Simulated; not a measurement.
# CsI: the best doping with electrons

CsI in the cubic space group Pm3̄m, with a = 4.567 Å, at 600 K. Bands from Quantum ESPRESSO (PBE, 12 × 12 × 12 k-points) were interpolated to a fine mesh. The curves assume rigid bands and one relaxation time τ for all carriers.

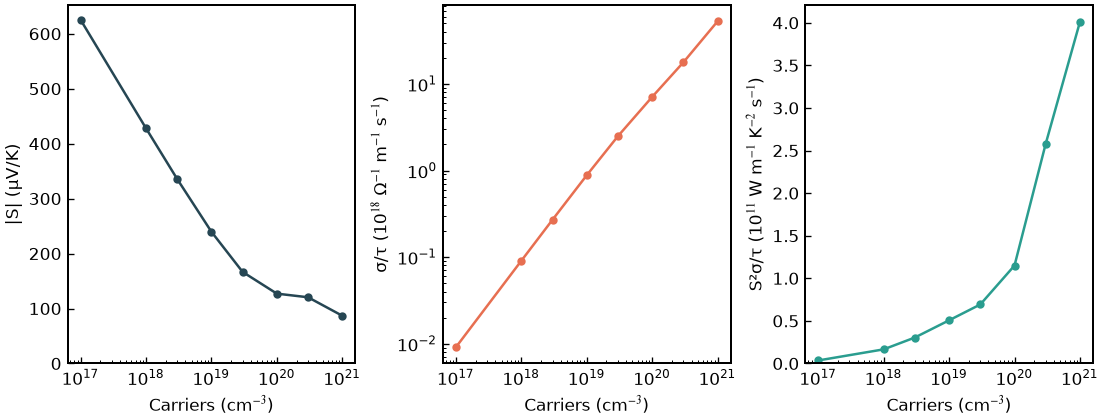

|S| falls with doping while the conductivity rises, so their combination S²σ has a best doping. Here S²σ/τ still rises at 10²¹ cm⁻³, the heaviest doping shown, where |S| is 87 µV/K. To turn this into a power factor one needs τ, which these bands don't give: with τ = 10 fs it would be 40 µW cm⁻¹ K⁻². Whether the crystal can be doped that far is another question. The runs have no spin–orbit coupling.

Unless a measurement is named, the values are calculated.

Measured cost of this study's runs, whether or not they are used above (CsI, 2 atoms), on shared hosts:

| program | run | level | k-mesh | cutoff | dense mesh | hardware | runs | wall time |
| --- | --- | --- | --- | --- | --- | --- | --- | --- |
| Quantum ESPRESSO's pw.x | SCF | PBE | 4×4×4 to 6×6×6 | 40 Ry to 70 Ry | – | 4 MPI ranks of Arm Neoverse V1 | 10 | 4.5 to 9.3 s each |
| Quantum ESPRESSO's pw.x | states at fixed density | PBE | 12×12×12 to 14×14×14 | 40 Ry to 70 Ry | 12×12×12 to 14×14×14 | 4 MPI ranks of Arm Neoverse V1 | 3 | 14 to 56 s each |
| Quantum ESPRESSO's pw.x | bands at fixed density | PBE | – | 40 Ry to 70 Ry | – | 4 MPI ranks of Arm Neoverse V1 | 9 | 4.2 to 95 s each |
| Quantum ESPRESSO's ph.x | phonons by linear response | PBE | 6×6×6 | 70 Ry | – | 4 MPI ranks of Arm Neoverse V1 | 1 | 1.9 min |
| Quantum ESPRESSO's dynmat.x | zone-centre modes, IR and Raman | PBE | 6×6×6 | 70 Ry | – | 1 thread of Arm Neoverse V1 | 2 | 0.46 to 0.47 s each |
| Quantum ESPRESSO's pw.x | SCF | PBE, spin-orbit | 6×6×6 | 70 Ry | – | 4 MPI ranks of Arm Neoverse V1 | 1 | 32 s |
| Quantum ESPRESSO's pw.x | states at fixed density | PBE, spin-orbit | 10×10×10 | 70 Ry | 10×10×10 | 4 MPI ranks of Arm Neoverse V1 | 1 | 2 min |
| Quantum ESPRESSO's pw.x | bands at fixed density | PBE, spin-orbit | – | 70 Ry | – | 4 MPI ranks of Arm Neoverse V1 | 1 | 7.5 min |

Each time is that of one step. Some steps read the files of earlier runs, which need not all be listed here.

[This study's Quantum ESPRESSO runs used version 7.5.]
